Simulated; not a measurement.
## Sensitivity of the G0W0 gap of InSe (layers cut from the bulk crystal)

A base run on InSe (layers cut from the bulk crystal), then changed inputs.

Program: an electronic-structure code. Level of theory: G0W0 on PBE, plane waves, PAW. Results are calculated unless marked as measured.

In doubt: GW ran without a cut-off Coulomb interaction for the vacuum (step 4), so the values of those runs are not to be relied on.

## (1) The structure

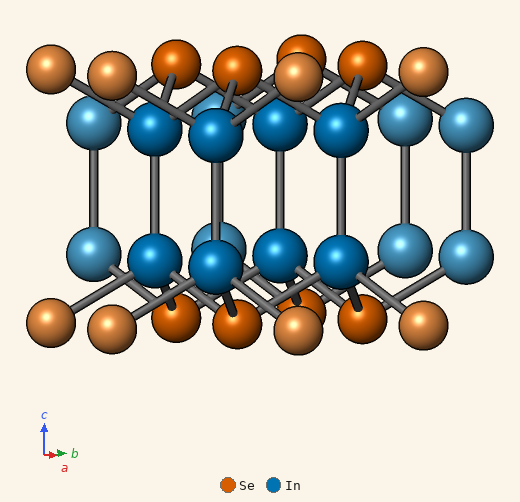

The starting structure, seen from the side, with the c axis up (selenium orange, indium blue). 2×2×1 cells are drawn. Some periodic images of atoms are drawn too.

The cell holds 4 atoms: 2 Se and 2 In. Its edges and angles: a = 4.028 Å, b = 4.028 Å, c = 34.000 Å, α = 90.0°, β = 90.0°, γ = 120.0°. It derives from InSe. Vacuum lies along c.

The structure was relaxed with PBE-D3(BJ). The runs that relaxed it are not among those shown. The default PAW set here is soft_1. Its files were made with PBE. The Coulomb interaction is cut off across the vacuum.

## (2) The base run: 3×3×1 mesh, 360 empty bands, screening to 48 eV

G0W0 replaces the xc potential by the self-energy, built once from these orbitals. Only a window of levels is corrected, while the sums run over the empty bands that the input names.

Contents of input.yaml:

```yaml
crystal:
  lattice:
    - [4.0283038166, 0.0, 0.0]
    - [-2.0141519083, 3.4886134394, 0.0]
    - [0.0, 0.0, 34.0]
  atoms:
    - { symbol: Se, position: [0.3333333333, 0.6666666667, 0.4208363843] }
    - { symbol: In, position: [0.6666666667, 0.3333333333, 0.4589065086] }
    - { symbol: In, position: [0.6666666667, 0.3333333333, 0.5410934914] }
    - { symbol: Se, position: [0.3333333333, 0.6666666667, 0.5791636157] }
  periodic: [true, true, false]
kpoints:
  mp_grid: { grid: [3, 3, 1] }
hamiltonian:
  xc: pbe
  pseudopotentials: { kind: paw, paw: { folder: "./paw" } }
scf:
  occupations: { method: fixed }
gw:
  n_empty_bands: 360
  ecut_chi: 48.0
  qp_bands: [v2, c2]
  qp_kpoints: band_edges
  screening: { model: contour_deformation }
```

On the command line:

```console
$ dft run input.yaml --threads 3 --pin off --max-ram 92160MiB --backend cuda --events-out ev --progress --plain --runs-dir out --devices 1 --max-vram 13GiB
```

Numbers of over 12 decimals in the logs are rounded to 6 here.

The log of the run:

```text
GPUs: using 1 of 1 available (devices: 1).
Engine: dft, x86_64-unknown-linux-gnu
Pseudopotentials: kind: paw
Pseudopotential: Se, paw, valence charge 16, recommended cutoff 420 eV (normal), <dir>
Pseudopotential: In, paw, valence charge 13, recommended cutoff 420 eV (normal), <dir>
Functional definition: PBE
  parameter kappa = 0.804
  parameter beta = 0.066725
  exchange = pbe_x(kappa = kappa, mu = beta*pi^2/3)
  correlation = pbe_c(beta = beta)
device memory: the entry about to start is reckoned to put 4.2 GiB on a device that reports 59.7 GiB free (of which the cap on the GPU budget leaves the run 13.0 GiB)
GPU FFT provider: cuFFT
GPU libraries: cuBLAS 13.8.2, cuFFT 12.4.0, cuSOLVER 12.3.4
Crystal: 4 atoms, lattice volume = 477.809 Å³
Basis set: ecut = 420 eV, 9353 PW (Γ)
Bands: 35, of which v1, the nominal top of the filled ones, is band 29 counted from 1 (28 counted from 0)
Symmetry: 12 space group operations
Space group: P-6m2 (ITA 187), of the structure as read, at distance tolerance 7.8e-5 Å
k-points: 3 of 9 (time reversal used)
Non-local potential: Se, projectors of the file, l = 0: 2, l = 1: 2, l = 2: 3, l = 3: 1
Non-local potential: In, projectors of the file, l = 0: 2, l = 1: 2, l = 2: 2, l = 3: 1
PAW form: soft (Blöchl's): semilocal exchange-correlation on the pseudo side does not see the compensation charge
PAW one-centre angular grid: Se, 590 points (default); XC on 64 Gauss nodes
PAW one-centre angular grid: In, 590 points (default); XC on 64 Gauss nodes
Initial density: superposition of atomic densities (neutral atoms: chi_scale 0, normalization atom)
Initial wavefunctions: pseudopotential atomic-orbital guess
GPU buffer pool allocated for 174960 grid points (all kernels)
GPU transforms: local potential and band sums: pruned to the plane-wave sphere, on 27×27×225
Functional: x = pbe(κ = 0.804, μ = 0.219515), c = pbe(β = 0.066725)
SCF iter   1: F=—  HF=-22136.283916 eV  |F-HF|=—  |Δ(HF+E_count)|=         —  Δρ=1.53e-2  dr2=2.25e0  ethr=3.10e-3  ⟨swp⟩=6.3  Hψ=428  notcnv=0  defer=12
preconditioner: auto → Resta (q_TF=auto, 1.920 Å⁻¹)  ε∞=1.6  [insulator: Δε(μ)=1.818 eV  Ē_g=13.590 eV  n_scr=62 (ndim 8)  ℏωp=10.5 eV  f_vac=0.731  ε∞_Penn≈1.6  vacuum switching on, ρ_ref=1.3e-2 e/Å³]
SCF iter   2: F=—  HF=-22135.877622 eV  |F-HF|=—  |Δ(HF+E_count)|=   4.06e-1  Δρ=8.13e-3  dr2=8.73e-1  ethr=3.10e-3  ⟨swp⟩=4.3  Hψ=213  notcnv=0  defer=12
SCF iter   3: F=—  HF=-22135.764888 eV  |F-HF|=—  |Δ(HF+E_count)|=   1.13e-1  Δρ=4.73e-3  dr2=1.63e-1  ethr=1.50e-3  ⟨swp⟩=3.7  Hψ=168  notcnv=0  defer=12
SCF iter   4: F=—  HF=-22135.754842 eV  |F-HF|=—  |Δ(HF+E_count)|=   1.00e-2  Δρ=1.95e-3  dr2=2.38e-2  ethr=2.81e-4  ⟨swp⟩=3.0  Hψ=163  notcnv=0  defer=12
[...]
Internal energy: -22135.753820 eV  (E = F + TS)
E sigma→0 (E₀):  -22135.753820 eV
Fermi energy:    -5.984427 eV
--- Per-component energies (eV) ---
  E_band       = -1628.433445
  E_kinetic    = 658.477802
  E_local      = -136203.580281  (includes V_loc(G=0)·N_el)
  E_nonlocal   = -54.456266
  E_hartree    = 67630.699517
  E_xc         = -455.430462
  E_vxc        = -358.553793  (∫ρ·V_xc dr)
  E_paw        = -12679.459400  (= ΣΔE_a)
  E_vpaw       = -931.724361  (= ΣTr[D̂ρ^β])
  E_aug_tail   = -0.000450  (compensation charges beyond the density's cutoff)
  E_ewald      = 58967.995719
  E_smearing   = -0.000000  (= −TS)
  E_closure    = 0.000000  (closes the sum)
  Σ components = -22135.753820   (vs F -22135.753820, Δ=0.00e0)
--- Band table (eV) ---
  k-point 0: bands = [... 25 lower, -6.3362, -6.2609, -6.2609, -5.9844, -4.2982, -3.0841, -0.8641 (-0.8641°), -0.8641 (-0.8641°), ... 2 higher]
  k-point 1: bands = [... 25 lower, -7.6007, -7.1609, -6.9997, -6.2561, -3.4126, -3.2785, -1.3860, -1.0975, ... 2 higher]
  k-point 2: bands = [... 25 lower, -8.6281, -7.6294, -7.1657, -6.9908, -3.3479, -2.8110, -1.8877, -0.8732, ... 2 higher]
  ° read free of the cell's end (the report's vacuum.weakly_bound_levels)
--- G₀W₀: contour deformation, 6 samples at zero and on the imaginary axis and 1 off it, 9 q-points, 360 empty bands' worth ---
  eigenvalues of the whole cell's RPA ε∞ on this k-mesh (on a slab, of 1 + 4πα/V) = 1.2083, 3.9823, 3.9823; static W/v taken at q = 0 is 0.425253
  band pass: the eigensolver left bands unlocked in 1 slot; of largest residual, k=1: 1 band unlocked, the lowest band 393 (counted from 1), max residual 4.57e-4 eV over all its bands; `*` marks the rows of those k-points, and any row can be off: every row's sums read bands of every k-point
  gw.qp_kpoints: band_edges: 2 of 3 stored k-points solved, in 1 pass; an edge of the gap read off the rows below is read off those points alone
    valence top: of the k-points left out ik 2 came nearest to being solved in a further pass, in band 29 (counted from 1, as in the quasiparticle table): it holds the edge there only if its correction is more favourable than any solved in that band by at least 1.006 eV; those differ by 0.093 eV
    conduction bottom: of the k-points left out ik 2 came nearest to being solved in a further pass, in band 30 (counted from 1, as in the quasiparticle table): it holds the edge there only if its correction is more favourable than any solved in that band by at least 0.836 eV; those differ by 0.115 eV
    ik  band        ε_KS         Σx   Σc(E_QP)       V_xc       Z   E_QP_lin       E_QP  E_QP is
     0    28     -6.2609   -18.2765     2.3559   -15.6250  0.7177    -6.5595    -6.5564  root
     0    29     -5.9844   -14.8362     1.3955   -13.2673  0.7312    -6.1587    -6.1578  root
     0    30     -4.2982    -9.7311    -3.0572   -13.2185  0.7499    -3.8627    -3.8680  root
     0    31     -3.0841    -7.8106    -3.7614   -12.0996  0.7413    -2.5512    -2.5565  root
     1    28     -6.9997   -17.6573     2.4784   -14.8214  0.7094    -7.3624    -7.3572  root *
     1    29     -6.2561   -15.4466     1.6208   -13.5593  0.7295    -6.5248    -6.5225  root *
     1    30     -3.4126    -6.9958    -3.3806   -10.6920  0.7534    -3.0939    -3.0970  root *
     1    31     -3.2785   -10.1731    -3.3220   -14.0838  0.7447    -2.6780    -2.6898  root *
[key lines of the parts left out:]
SCF converged after 9 iterations
Free energy (F): -22135.753820 eV
```

Wall time 28 s (1 × NVIDIA H100 80GB HBM3 (shared by 6 runs) with 3 threads of AMD EPYC 7R13 (Zen 3), shared host); peak memory 1.5 GiB.

This step gave:

```yaml
bands_summed: 389
plane_waves_in_the_screening_matrix: 351
q_points_in_the_mesh: 9
g0w0_gap_on_the_mesh: 2.290 eV
k_of_the_valence_top: 0, 0, 0
k_of_the_conduction_bottom: 0, 0, 0
starting_gap_on_the_mesh: 1.686 eV
z_at_the_valence_top: 0.7312
z_at_the_conduction_bottom: 0.7499
least_direct_g0w0_gap_on_the_computed_points: 2.290 eV
```

The gap on the mesh goes from 1.69 eV to 2.29 eV, a correction of +0.60 eV. Between the two edge states, bare exchange in place of the xc potential would open the gap by 5.06 eV, and correlation takes back 4.45 eV.

## (3) Variant: taller cell

The cell differs from the one that the last finished run ended in (c 34.000 → 46.000 Å).

input.yaml, the sections that differ from step 2:

```yaml
crystal:
  lattice:
    - [4.0283038166, 0.0, 0.0]
    - [-2.0141519083, 3.4886134394, 0.0]
    - [0.0, 0.0, 46.0]
  atoms:
    - { symbol: Se, position: [0.3333333333, 0.6666666667, 0.4414877623] }
    - { symbol: In, position: [0.6666666667, 0.3333333333, 0.4696265498] }
    - { symbol: In, position: [0.6666666667, 0.3333333333, 0.5303734502] }
    - { symbol: Se, position: [0.3333333333, 0.6666666667, 0.5585122377] }
  periodic: [true, true, false]
gw:
  n_empty_bands: 488
  ecut_chi: 48.0
  qp_bands: [v2, c2]
  qp_kpoints: band_edges
  screening: { model: contour_deformation }
# kpoints, hamiltonian, scf: as in step 2
```

The log of the run:

```text
GPUs: using 1 of 1 available (devices: 1).
[...]
GPU FFT provider: cuFFT
GPU libraries: cuBLAS 13.8.2, cuFFT 12.4.0, cuSOLVER 12.3.4
Crystal: 4 atoms, lattice volume = 646.447 Å³
Basis set: ecut = 420 eV, 12681 PW (Γ)
Bands: 35, of which v1, the nominal top of the filled ones, is band 29 counted from 1 (28 counted from 0)
[... 1 set-up line as in the run before ...]
[...]
k-points: 3 of 9 (time reversal used)
[...]
GPU buffer pool allocated for 233280 grid points (all kernels)
[...]
SCF iter   1: F=—  HF=-22136.284914 eV  |F-HF|=—  |Δ(HF+E_count)|=         —  Δρ=1.31e-2  dr2=2.25e0  ethr=3.10e-3  ⟨swp⟩=6.3  Hψ=425  notcnv=0  defer=12
[...]
SCF iter   9: F=-22135.753855 eV  HF=-22135.753855 eV  |F-HF|=1.24e-8  |Δ(HF+E_count)|=   1.58e-7  Δρ=2.37e-6  dr2=2.42e-8  ethr=1.72e-10  ⟨swp⟩=20.7  Hψ=556  notcnv=0
SCF 1 converged in 9 iterations: F = -22135.753855 eV  dr2 = 2.42e-8
[...]
NSCF: frozen V_eff on 3 k-points
[...]
G₀W₀ screening: q 1/3
[... further progress lines ...]
[...]
SCF converged after 9 iterations
Free energy (F): -22135.753855 eV
[...]
Internal energy: -22135.753855 eV  (E = F + TS)
E sigma→0 (E₀):  -22135.753855 eV
Fermi energy:    -5.984443 eV
[...]
--- Band table (eV) ---
  k-point 0: bands = [... 25 lower, -6.3362, -6.2609, -6.2609, -5.9844, -4.2982, -3.0841, -0.8641 (-0.8641°), -0.8641 (-0.8641°), ... 2 higher]
  k-point 1: bands = [... 25 lower, -7.6007, -7.1609, -6.9997, -6.2561, -3.4126, -3.2785, -1.3860, -1.0974, ... 2 higher]
  k-point 2: bands = [... 25 lower, -8.6281, -7.6294, -7.1658, -6.9908, -3.3479, -2.8110, -1.8878, -0.8732, ... 2 higher]
  ° read free of the cell's end (the report's vacuum.weakly_bound_levels)
[...]
0    28     -6.2609   -18.2765     2.3553   -15.6251  0.7178    -6.5601    -6.5570  root *
     0    29     -5.9844   -14.8363     1.3944   -13.2674  0.7313    -6.1599    -6.1590  root *
     0    30     -4.2982    -9.7311    -3.0592   -13.2186  0.7499    -3.8647    -3.8699  root *
     0    31     -3.0841    -7.8106    -3.7646   -12.0996  0.7413    -2.5536    -2.5597  root *
     1    28     -6.9997   -17.6574     2.4778   -14.8214  0.7094    -7.3631    -7.3579  root
     1    29     -6.2561   -15.4467     1.6197   -13.5593  0.7295    -6.5260    -6.5237  root
     1    30     -3.4126    -6.9958    -3.3829   -10.6921  0.7534    -3.0962    -3.0993  root
     1    31     -3.2785   -10.1731    -3.3237   -14.0839  0.7447    -2.6797    -2.6914  root
```

The job ended after 23 s (1 × NVIDIA H100 80GB HBM3 (shared by 6 runs) with 3 threads; peak memory 1.7 GiB).

The G0W0 gap on the mesh is 2.289 eV.

Against the base:

| setting | base | variant |
| --- | --- | --- |
| empty bands | 360 | 488 |
| cell height (Å) | 34.0 | 46.0 |

| quantity | variant | base |
| --- | --- | --- |
| starting gap on the mesh | 1.686 | 1.686 |
| G0W0 gap on the mesh | 2.289 | 2.290 |
| least direct G0W0 gap on the computed points | 2.289 | 2.290 |
| Z at the valence top | 0.731 | 0.731 |
| Z at the conduction bottom | 0.750 | 0.750 |

## (4) Variant: repeated sheets, Coulomb interaction not cut

The cell differs from the one that the last finished run ended in (c 46.000 → 21.400 Å).

input.yaml, the sections that differ from step 3:

```yaml
crystal:
  lattice:
    - [4.0283038166, 0.0, 0.0]
    - [-2.0141519083, 3.4886134394, 0.0]
    - [0.0, 0.0, 21.4]
  atoms:
    - { symbol: Se, position: [0.3333333333, 0.6666666667, 0.3742260312] }
    - { symbol: In, position: [0.6666666667, 0.3333333333, 0.4347112753] }
    - { symbol: In, position: [0.6666666667, 0.3333333333, 0.5652887247] }
    - { symbol: Se, position: [0.3333333333, 0.6666666667, 0.6257739688] }
  periodic: [true, true, true]
gw:
  n_empty_bands: 227
  ecut_chi: 48.0
  qp_bands: [v2, c2]
  qp_kpoints: band_edges
  screening: { model: contour_deformation }
# kpoints, hamiltonian, scf: as in step 3
```

The log of the run:

```text
GPUs: using 1 of 1 available (devices: 1).
[...]
GPU FFT provider: cuFFT
GPU libraries: cuBLAS 13.8.2, cuFFT 12.4.0, cuSOLVER 12.3.4
Crystal: 4 atoms, lattice volume = 300.738 Å³
Basis set: ecut = 420 eV, 5927 PW (Γ)
Bands: 35, of which v1, the nominal top of the filled ones, is band 29 counted from 1 (28 counted from 0)
[... 1 set-up line as in the run before ...]
[...]
k-points: 3 of 9 (time reversal used)
[...]
GPU buffer pool allocated for 104976 grid points (all kernels)
[...]
SCF iter   1: F=—  HF=-22136.283989 eV  |F-HF|=—  |Δ(HF+E_count)|=         —  Δρ=1.93e-2  dr2=2.25e0  ethr=3.10e-3  ⟨swp⟩=4.7  Hψ=389  notcnv=0  defer=12
[...]
SCF iter   9: F=-22135.753835 eV  HF=-22135.753835 eV  |F-HF|=6.62e-10  |Δ(HF+E_count)|=   1.82e-7  Δρ=1.23e-6  dr2=4.83e-9  ethr=1.72e-10  ⟨swp⟩=12.3  Hψ=425  notcnv=0
SCF 1 converged in 9 iterations: F = -22135.753835 eV  dr2 = 4.83e-9
[...]
G₀W₀ screening: q 1/3
[... further progress lines ...]
[...]
SCF converged after 9 iterations
Free energy (F): -22135.753835 eV
[...]
Internal energy: -22135.753835 eV  (E = F + TS)
E sigma→0 (E₀):  -22135.753835 eV
Fermi energy:    -1.196472 eV
[...]
--- Band table (eV) ---
  k-point 0: bands = [... 25 lower, -1.5482, -1.4729, -1.4729, -1.1965, 0.4897, 1.7038, 3.9238, 3.9238, ... 2 higher]
  k-point 1: bands = [... 25 lower, -2.8127, -2.3729, -2.2117, -1.4681, 1.3753, 1.5095, 3.4020, 3.6905, ... 2 higher]
  k-point 2: bands = [... 25 lower, -3.8401, -2.8414, -2.3778, -2.2028, 1.4401, 1.9770, 2.9002, 3.9148, ... 2 higher]
[...]
0    28     -1.4729   -18.3075     2.4407   -15.6251  0.7190    -1.7165    -1.7146  root
     0    29     -1.1965   -15.1200     1.5685   -13.2672  0.7324    -1.4830    -1.4807  root
     0    30      0.4897    -9.5309    -3.1478   -13.2183  0.7511     1.0374     1.0293  root
     0    31      1.7038    -7.7865    -3.7897   -12.0995  0.7428     2.2328     2.2271  root
     1    28     -2.2117   -17.6994     2.5657   -14.8214  0.7105    -2.5278    -2.5241  root
     1    29     -1.4681   -15.6260     1.7591   -13.5593  0.7307    -1.7785    -1.7757  root
     1    30      1.3753    -6.9427    -3.4224   -10.6919  0.7547     1.7053     1.7021  root
     1    31      1.5095   -10.0413    -3.3835   -14.0838  0.7459     2.1826     2.1685  root
```

Wall time 20 s (1 × NVIDIA H100 80GB HBM3 (shared by 6 runs) with 3 threads); peak memory 1.2 GiB; 6.7 s of CPU time.

Against the base:

| setting | base | variant |
| --- | --- | --- |
| empty bands | 360 | 227 |
| cell height (Å) | 34.0 | 21.4 |
| Coulomb cut-off | across the vacuum | none |

| quantity | variant | base |
| --- | --- | --- |
| starting gap on the mesh | 1.686 | 1.686 |
| G0W0 gap on the mesh | 2.510 | 2.290 |
| least direct G0W0 gap on the computed points | 2.510 | 2.290 |
| Z at the valence top | 0.732 | 0.731 |
| Z at the conduction bottom | 0.751 | 0.750 |

## (5) Results

```yaml
base: 2.29 eV, 28 s
taller_cell: 2.29 eV, 23 s
repeated_sheets_coulomb_interaction_not_cut: 2.51 eV, 20 s
```

What this shows: Taller cell: the gap moves by −0.001 eV. The variant differs from the base in empty bands and cell height together, so the change can't be laid to one of them. Repeated sheets, Coulomb interaction not cut: the gap moves by +0.22 eV; such settings are too crude to quote. The variant differs from the base in empty bands, cell height and Coulomb cut-off together, so the change can't be laid to one of them. All runs here use a coarse mesh and modest cutoffs; they test settings and are not final values. The mesh in the plane is coarse for a sheet; gap and any exciton binding can still move on denser ones. The many-body steps are scalar-relativistic: spin-orbit coupling is not in them.

[Paths, hosts, dates, memory and timing lines, banners, echoed tables and standing remarks are left out of the program output.]

[Logs are printed without paths, hosts, clocks, repeated set-up lines and the standing remarks that a program may print on its own settings, such as how far it seeks lower states.]

[Runs of the session that timed out or met a known fault of the program may be left out.]

[Cells called generated may have been cut or substituted from an entry of the Crystallography Open Database or the Materials Project.]

[Hosts, paths, dates, database ids (printed as entryN), source tags and the programs' standing remarks are cut or masked in the printed files.]
